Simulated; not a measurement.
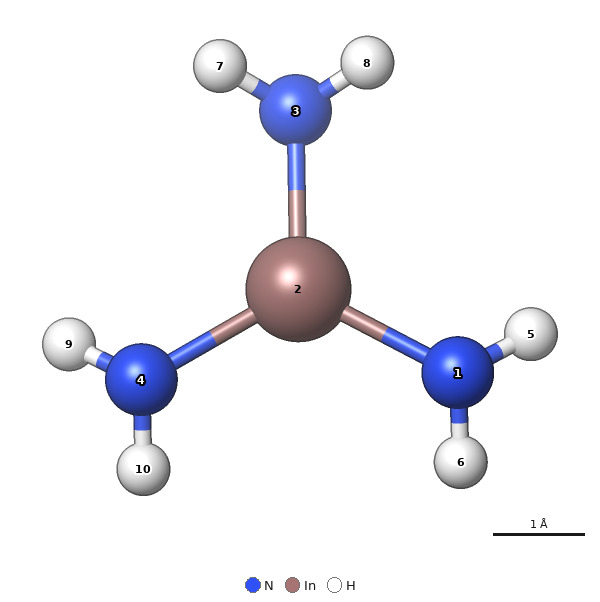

**Figure 1.** The input geometry (ball-and-stick view, seen on its broad side; atoms are numbered from 1 in the order of the input). Sticks mark near contacts.

**Run report: InN₃H₆, molecular dynamics (part 1 of 2)**

System: InN₃H₆, SMILES [NH2][In]([NH2])[NH2].
Method: RKS BLYP-d3bj/def2-SVP.

The geometry comes from this level: PBE0-D4/def2-TZVP. Figures and captions count atoms from 1; the log counts them from 0 in places.

## Input file
```yaml
crystal:
  periodic: [false, false, false]
  atoms:
    - {symbol: N, position_ang: [-1.823548, 0.620434, -0.639443]}
    - {symbol: In, position_ang: [-0.010052, 0.001830, 0.017106]}
    - {symbol: N, position_ang: [0.527548, -1.939548, -0.203336]}
    - {symbol: N, position_ang: [1.200674, 1.267013, 1.034942]}
    - {symbol: H, position_ang: [-2.233959, 0.079891, -1.387534]}
    - {symbol: H, position_ang: [-1.911593, 1.600060, -0.868749]}
    - {symbol: H, position_ang: [1.178577, -2.300117, 0.479826]}
    - {symbol: H, position_ang: [-0.229351, -2.601630, -0.299782]}
    - {symbol: H, position_ang: [2.180763, 1.023655, 1.056773]}
    - {symbol: H, position_ang: [1.120931, 2.248402, 0.810197]}
basis:
  gaussian: {orbitals: def2-SVP}
hamiltonian: {xc: {name: BLYP}, dispersion: d3bj}
md: {timestep: 1 fs, n_steps: 20, ensemble: nve, temperature: 500, initial_velocities: maxwell_boltzmann, seed: 459}
```

Launch command:
```bash
dft run in.yaml --threads 4 --pin off --events-out ev --progress --plain --max-ram 10444MiB
```

## What the program printed
```
Functional definition: BLYP
  name "BLYP"
  cite "Becke, Phys. Rev. A 38, 3098 (1988) doi:10.1103/PhysRevA.38.3098"
  cite "Lee, Yang & Parr, Phys. Rev. B 37, 785 (1988) doi:10.1103/PhysRevB.37.785"
  parameter beta = 0.0042
  parameter a = 0.04918
  parameter b = 0.132
  parameter c = 0.2533
  parameter d = 0.349
  exchange = b88_x(beta = beta)
  correlation = lyp_c(a = a, b = b, c = c, d = d)
1180 factors; their error is unknown
mean field evaluation 1: about -9706.7259 eV, gradient 1.2e2 eV
mean field evaluation 2: about -9595.5986 eV, gradient 2.1e2 eV
mean field evaluation 4: about -9733.8703 eV, gradient 2.3e1 eV
mean field evaluation 8: about -9735.0794 eV, gradient 2.7e-1 eV
mean field evaluation 16: about -9735.0354 eV, gradient 2.0e-4 eV
mean field -9735.03538450 eV, -357.7559517364 hartree, gradient 4.1e-5 eV, S^2 0.000000; 0 other end points of the search recorded, 0 dependent functions left out
the calculation of the forces begins
reference -9735.03575171 eV, -357.7559652311 hartree; 24, 24 occupied and 74, 74 virtual orbitals, 1180 factors
md step     0: t =     0.00 fs  T =   500.0 K  F+E_penalty+E_count = -9735.39493037 eV  E_kin = 0.517040 eV  conserved = -9734.87789038 eV  (28 SCF iters)
these checks for a lower state are left out or cut short: starts, cluster_reference, orbital_swaps, neighbouring_geometries, increment
1180 factors; their error is unknown
mean field -9734.98914785 eV, -357.7542525708 hartree, gradient 9.4e-6 eV, S^2 0.000000; 0 other end points of the search recorded, 0 dependent functions left out
[... from here on the field's lines of each further geometry are left out, up to the last ...]
md step     1: t =     1.00 fs  T =   460.5 K  F+E_penalty+E_count = -9735.34878628 eV  E_kin = 0.476156 eV  conserved = -9734.87263057 eV  (31 SCF iters, 3 dispersion substeps)
md step     2: t =     2.00 fs  T =   441.7 K  F+E_penalty+E_count = -9735.32855787 eV  E_kin = 0.456751 eV  conserved = -9734.87180673 eV  (31 SCF iters, 3 dispersion substeps)
md step     3: t =     3.00 fs  T =   454.0 K  F+E_penalty+E_count = -9735.34639898 eV  E_kin = 0.469461 eV  conserved = -9734.87693770 eV  (31 SCF iters, 3 dispersion substeps)
md step     4: t =     4.00 fs  T =   442.9 K  F+E_penalty+E_count = -9735.33555599 eV  E_kin = 0.457991 eV  conserved = -9734.87756483 eV  (31 SCF iters, 3 dispersion substeps)
md step     5: t =     5.00 fs  T =   396.4 K  F+E_penalty+E_count = -9735.28409850 eV  E_kin = 0.409944 eV  conserved = -9734.87415495 eV  (31 SCF iters, 3 dispersion substeps)
md step     6: t =     6.00 fs  T =   355.5 K  F+E_penalty+E_count = -9735.23974621 eV  E_kin = 0.367610 eV  conserved = -9734.87213615 eV  (31 SCF iters, 3 dispersion substeps)
md step     7: t =     7.00 fs  T =   349.9 K  F+E_penalty+E_count = -9735.23445898 eV  E_kin = 0.361868 eV  conserved = -9734.87259147 eV  (30 SCF iters, 3 dispersion substeps)
md step     8: t =     8.00 fs  T =   373.1 K  F+E_penalty+E_count = -9735.26084923 eV  E_kin = 0.385822 eV  conserved = -9734.87502752 eV  (30 SCF iters, 3 dispersion substeps)
md step     9: t =     9.00 fs  T =   388.5 K  F+E_penalty+E_count = -9735.27965294 eV  E_kin = 0.401782 eV  conserved = -9734.87787055 eV  (30 SCF iters, 3 dispersion substeps)
md step    10: t =    10.00 fs  T =   364.7 K  F+E_penalty+E_count = -9735.25273451 eV  E_kin = 0.377097 eV  conserved = -9734.87563773 eV  (30 SCF iters, 3 dispersion substeps)
md step    11: t =    11.00 fs  T =   332.8 K  F+E_penalty+E_count = -9735.21479753 eV  E_kin = 0.344170 eV  conserved = -9734.87062771 eV  (30 SCF iters, 3 dispersion substeps)
md step    12: t =    12.00 fs  T =   347.1 K  F+E_penalty+E_count = -9735.23203355 eV  E_kin = 0.358949 eV  conserved = -9734.87308475 eV  (30 SCF iters, 3 dispersion substeps)
md step    13: t =    13.00 fs  T =   382.5 K  F+E_penalty+E_count = -9735.27320753 eV  E_kin = 0.395585 eV  conserved = -9734.87762289 eV  (30 SCF iters, 3 dispersion substeps)
md step    14: t =    14.00 fs  T =   385.6 K  F+E_penalty+E_count = -9735.27510180 eV  E_kin = 0.398714 eV  conserved = -9734.87638801 eV  (31 SCF iters, 3 dispersion substeps)
md step    15: t =    15.00 fs  T =   365.0 K  F+E_penalty+E_count = -9735.25063251 eV  E_kin = 0.377422 eV  conserved = -9734.87321069 eV  (31 SCF iters, 3 dispersion substeps)
md step    16: t =    16.00 fs  T =   361.4 K  F+E_penalty+E_count = -9735.24587550 eV  E_kin = 0.373749 eV  conserved = -9734.87212691 eV  (31 SCF iters, 3 dispersion substeps)
md step    17: t =    17.00 fs  T =   392.0 K  F+E_penalty+E_count = -9735.27857599 eV  E_kin = 0.405338 eV  conserved = -9734.87323782 eV  (31 SCF iters, 3 dispersion substeps)
md step    18: t =    18.00 fs  T =   438.8 K  F+E_penalty+E_count = -9735.32994639 eV  E_kin = 0.453758 eV  conserved = -9734.87618822 eV  (29 SCF iters, 3 dispersion substeps)
md step    19: t =    19.00 fs  T =   460.6 K  F+E_penalty+E_count = -9735.35458622 eV  E_kin = 0.476320 eV  conserved = -9734.87826645 eV  (31 SCF iters, 3 dispersion substeps)
the calculation of the forces begins
reference -9734.97542448 eV, -357.7537482463 hartree; 24, 24 occupied and 74, 74 virtual orbitals, 1180 factors
1180 factors; their error is unknown
mean field evaluation 192: about -9734.9751 eV, gradient 1.2e-2 eV
mean field -9734.97505047 eV, -357.7537345018 hartree, gradient 1.5e-5 eV, S^2 0.000000; 1 other end points of the search recorded, 0 dependent functions left out
the calculation of the forces begins
reference -9734.97542448 eV, -357.7537482463 hartree; 24, 24 occupied and 74, 74 virtual orbitals, 1180 factors
md step    20: t =    20.00 fs  T =   436.9 K  F+E_penalty+E_count = -9735.32672950 eV  E_kin = 0.451821 eV  conserved = -9734.87490810 eV  (30 SCF iters, 3 dispersion substeps)
```

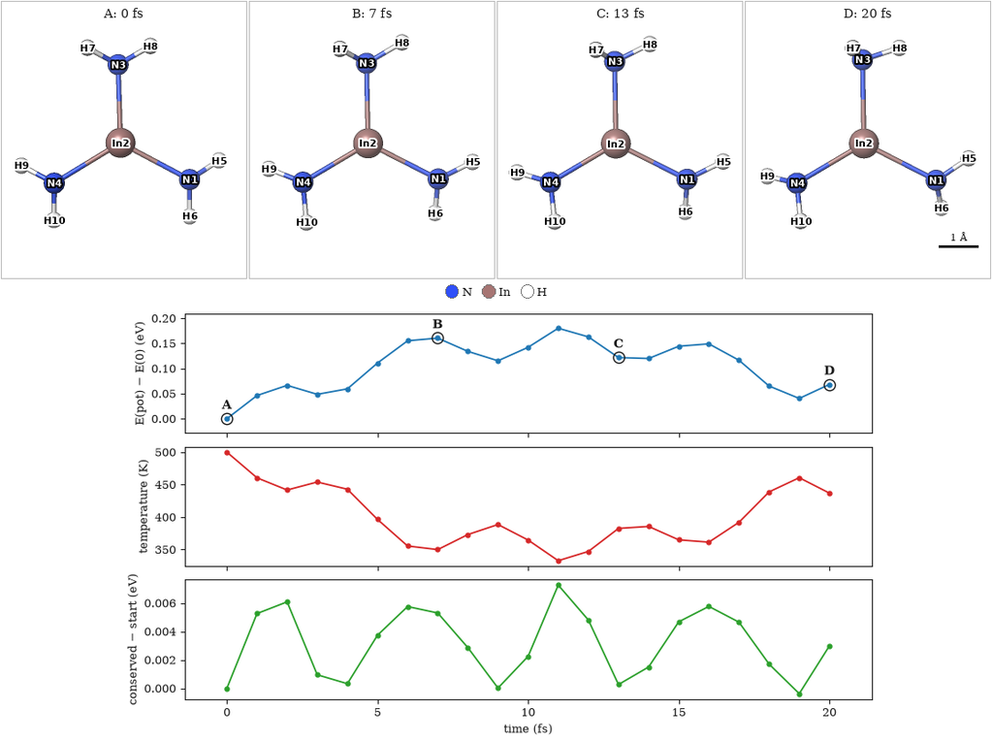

**Figure 2.** Frames of the molecular dynamics (ball-and-stick, seen on its broad side) above the curves, on which the letters mark them. The trajectory kept here has 21 frames over 20 fs. The temperature starts at 500 K, ranges from 333 to 500 K and averages 388 K over the second half. The potential energy ends 0.068 eV above its first value. The conserved quantity stays within 0.0076 eV. After an unweighted best fit of the last frame on the first, the root-mean-square displacement is 0.39 Å, and H7 has moved furthest (0.63 Å).

```
Total energy: -9735.32710350 eV, -357.7666722121 hartree
Atom 0 at    -1.895962     0.616810    -0.637915 Å, force     0.325396     0.561179     0.323727 eV/Å
Atom 1 at     0.005124     0.019722     0.011159 Å, force    -0.376062    -1.025859    -0.503677 eV/Å
Atom 2 at     0.542268    -2.068543    -0.194909 Å, force     0.684413     1.409047     0.092375 eV/Å
Atom 3 at     1.220678     1.267622     1.077037 Å, force     0.557737    -1.214595     0.109471 eV/Å
Atom 4 at    -2.530663    -0.083847    -1.007831 Å, force    -0.157477    -0.531047    -0.212927 eV/Å
Atom 5 at    -1.909445     1.406688    -1.295131 Å, force     0.042002     0.087091     0.031605 eV/Å
Atom 6 at     0.490936    -2.476884     0.734103 Å, force     0.145283    -0.280415     0.747785 eV/Å
Atom 7 at    -0.209678    -2.517102    -0.689219 Å, force    -0.906397    -0.483842    -0.708591 eV/Å
Atom 8 at     2.190510     1.336346     0.767122 Å, force     0.248749    -0.042846    -0.060921 eV/Å
Atom 9 at     0.868752     2.181377     1.235784 Å, force    -0.563645     1.521287     0.181152 eV/Å
Dipole moment:    -0.126464     0.177840    -0.177566 e Å
```

## Trajectory as extended XYZ (Å, eV, eV/Å), 21 frames, from step=0 to step=20
```
10
Properties=species:S:1:pos:R:3:forces:R:3 step=0 time_fs=0.0 energy=-9735.39493 temperature=500.0
N    -1.8235    0.6204   -0.6394   -0.3961  -0.0717   0.4598
In   -0.0101    0.0018    0.0171    0.0516   0.0323  -0.1058
N     0.5275   -1.9395   -0.2033    0.2899  -0.0434  -0.5068
N     1.2007    1.2670    1.0349   -0.1641  -0.0222   0.5882
H    -2.2340    0.0799   -1.3875   -0.2863  -0.3696  -0.5416
H    -1.9116    1.6001   -0.8687   -0.0704   0.6922  -0.1735
H     1.1786   -2.3001    0.4798    0.4502  -0.2735   0.4887
H    -0.2294   -2.6016   -0.2998   -0.5293  -0.4832  -0.0536
H     2.1808    1.0237    1.0568    0.6973  -0.1590   0.0031
H     1.1209    2.2484    0.8102   -0.0429   0.6981  -0.1584
10
Properties=species:S:1:pos:R:3:forces:R:3 step=1 time_fs=1.0 energy=-9735.34879 temperature=460.5
N    -1.8238    0.6154   -0.6384   -0.6092   0.6667   0.0484
In   -0.0089    0.0037    0.0173    0.0006  -0.2451  -0.2086
N     0.5258   -1.9454   -0.2039    0.7554   0.8629  -0.6521
N     1.1978    1.2625    1.0322    0.1859  -0.7298   0.7674
H    -2.2738    0.0719   -1.3724   -0.0989  -0.1765  -0.2775
H    -1.8891    1.6133   -0.8872   -0.0530  -0.1686  -0.0092
H     1.1390   -2.3002    0.5011    0.8006  -0.4361   0.8599
H    -0.2080   -2.5983   -0.3226   -1.3398  -1.1141  -0.2434
H     2.1867    1.0351    1.0485    0.4605  -0.0889  -0.0146
H     1.0916    2.2306    0.8309   -0.1018   1.4295  -0.2703
10
Properties=species:S:1:pos:R:3:forces:R:3 step=2 time_fs=2.0 energy=-9735.32856 temperature=441.7
N    -1.8244    0.6108   -0.6373   -0.8770   1.1443  -0.4539
In   -0.0078    0.0055    0.0175   -0.0679  -0.5068  -0.3144
N     0.5245   -1.9507   -0.2049    1.0003   0.9824  -0.4663
N     1.1951    1.2576    1.0301    0.6374  -0.7429   0.8058
H    -2.3145    0.0621   -1.3600    0.1962   0.1192   0.0951
H    -1.8671    1.6248   -0.9058   -0.0839  -0.8747   0.1363
H     1.1070   -2.3044    0.5307    0.6969  -0.3900   0.7815
H    -0.1994   -2.6055   -0.3478   -1.4688  -1.1846  -0.3214
H     2.1971    1.0457    1.0400    0.0452   0.0322  -0.0399
H     1.0612    2.2264    0.8490   -0.0783   1.4208  -0.2228
10
Properties=species:S:1:pos:R:3:forces:R:3 step=3 time_fs=3.0 energy=-9735.34640 temperature=454.0
N    -1.8256    0.6070   -0.6365   -1.0866   1.3037  -0.8218
In   -0.0067    0.0073    0.0177   -0.1614  -0.7436  -0.4186
N     0.5240   -1.9554   -0.2063    0.8331   0.2630  -0.0640
N     1.1929    1.2521    1.0285    0.9425  -0.0190   0.7390
H    -2.3534    0.0536   -1.3466    0.4839   0.3697   0.4008
H    -1.8459    1.6281   -0.9231   -0.1508  -1.2241   0.2133
H     1.0817   -2.3123    0.5677    0.2590  -0.1767   0.2729
H    -0.2049   -2.6242   -0.3760   -0.8452  -0.6017  -0.1936
H     2.2080    1.0565    1.0312   -0.3483   0.1453  -0.0629
H     1.0301    2.2358    0.8650    0.0737   0.6835  -0.0650
10
Properties=species:S:1:pos:R:3:forces:R:3 step=4 time_fs=4.0 energy=-9735.33556 temperature=442.9
N    -1.8276    0.6041   -0.6363   -1.1574   1.1892  -0.9331
In   -0.0057    0.0091    0.0178   -0.2769  -0.9543  -0.5159
N     0.5240   -1.9598   -0.2076    0.4491  -0.7367   0.3408
N     1.1913    1.2466    1.0274    1.0093   0.9669   0.6660
H    -2.3876    0.0485   -1.3294    0.6650   0.4817   0.5403
H    -1.8261    1.6196   -0.9383   -0.2277  -1.1704   0.1993
H     1.0589   -2.3220    0.6073   -0.2203   0.0688  -0.3775
H    -0.2185   -2.6485   -0.4061    0.0385   0.2208   0.0689
H     2.2155    1.0688    1.0218   -0.5755   0.2115  -0.0778
H     0.9998    2.2518    0.8804    0.2959  -0.2776   0.0891
10
Properties=species:S:1:pos:R:3:forces:R:3 step=5 time_fs=5.0 energy=-9735.28410 temperature=396.4
N    -1.8304    0.6020   -0.6368   -1.0552   0.8509  -0.7468
In   -0.0046    0.0107    0.0179   -0.4015  -1.1426  -0.6022
N     0.5243   -1.9647   -0.2088    0.0972  -1.4883   0.6172
N     1.1903    1.2417    1.0267    0.8662   1.7621   0.6403
H    -2.4155    0.0481   -1.3070    0.6806   0.4191   0.4864
H    -1.8085    1.5998   -0.9516   -0.2884  -0.7293   0.0815
H     1.0340   -2.3310    0.6433   -0.5390   0.2418  -0.8956
H    -0.2317   -2.6708   -0.4356    0.7245   0.8730   0.3279
H     2.2174    1.0831    1.0116   -0.5761   0.2192  -0.0848
H     0.9722    2.2651    0.8967    0.4916  -1.0060   0.1761
```

Time and hardware: the run behind this (10 atoms in its input) took 12 s (wall time) on 4 threads of Intel Xeon 6975P-C. The host was shared, and the program was a development build.
